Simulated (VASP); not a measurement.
# BaZrO3: energy above the lowest point against volume scale, fitted and tested on a withheld row

System: BaZrO3, 1 Ba, 1 Zr and 3 O in the cell, space group Pm-3m. From the study “BaZrO3: structure and properties in VASP”.

Method: LDA; plane waves and PAW (Ba_sv, Zr_sv, O) (VASP 6.6.1). Settings shared by all rows: PAW datasets (Ba_sv, Zr_sv, O), PAW release LDA 64, 5×5×5 k-mesh, ENCUT 520 eV, ISMEAR -1, SIGMA 0.05 eV. Semilocal functionals usually underestimate gaps. No search among competing phases was made, and a listed structure need not be the one stable at ambient conditions. All values are for a static lattice at zero temperature.

The table, with one value held back:

```
volume scale  energy above the lowest point (meV/atom)
        0.94                                         ?
        0.96                                     14.01
        0.98                                      3.51
           1                                      0.00
        1.02                                      2.79
        1.04                                     11.20
        1.06                                     24.67
```

Q: What energy above the lowest point should the row at volume scale = 0.94 hold? Fit a suitable law to the other rows.

**Law.** Energy against volume follows the Birch–Murnaghan form, which is a polynomial in the Eulerian strain: third order, a cubic in t = (V/1)^(−2/3) − 1. In symbols, E = c0 + c1 t + c2 t² + c3 t³, with energy above the lowest point in meV/atom.

**Fit.** Least squares on 6 rows gives c0 = 0.0058187, c1 = 18.4549, c2 = 17623.7 and c3 = 3918.69.

```
volume scale          t  computed     fit  computed − fit
        0.96   0.027588     14.01  14.011          -0.001
        0.98    0.01356      3.51   3.506           0.004
           1          0      0.00   0.006          -0.006
        1.02  -0.013115      2.79   2.786           0.004
        1.04  -0.025808     11.20  11.201          -0.001
        1.06  -0.038101     24.67  24.670           0.000
```

The slope vanishes at t = -5.24e-4, so the minimum lies at V = 1 × (1 + t)^(−3/2) = 1.001.

**Prediction.** At volume scale = 0.94, t = 0.042113, so the law predicts 32.331 meV/atom. The computed value is 32.33 meV/atom, within one unit of its last digit of the prediction. The row lies beyond the fitted rows, so this is an extrapolation. The miss is of the size of the rounding of the printed values.

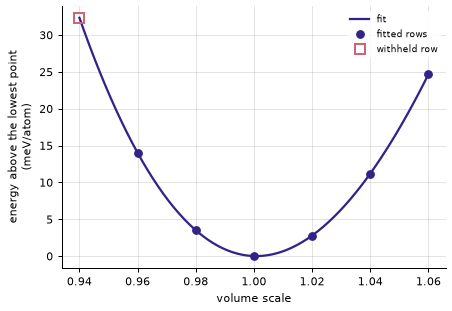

The rows, the fitted law and the withheld row.

Wall times in the study that this comes from, which may hold more runs than are used here (VASP, SCF, LDA, BaZrO3, 5 atoms, k-mesh 5×5×5, cutoff 520 eV): 7 runs, 8.8 to 9.8 s each, on 2 MPI ranks of AMD EPYC 7R43 (Zen 3), shared host.

[Lines on the potential files, build, host, timing and source positions are cut from VASP's logs without a mark.]

[Logs are printed without paths, hosts, clocks, repeated set-up lines and the standing remarks that a program may print on its own settings, such as how far it seeks lower states.]

[Hosts, paths, dates, database ids (printed as entryN), source tags and the programs' standing remarks are cut or masked in the printed files.]

[A measured line is paired with the nearest computed mode of its activity, which favours agreement.]

[In band tables of VASP the shares of atoms and orbitals are scaled to a sum of 1 inside the atoms' spheres.]
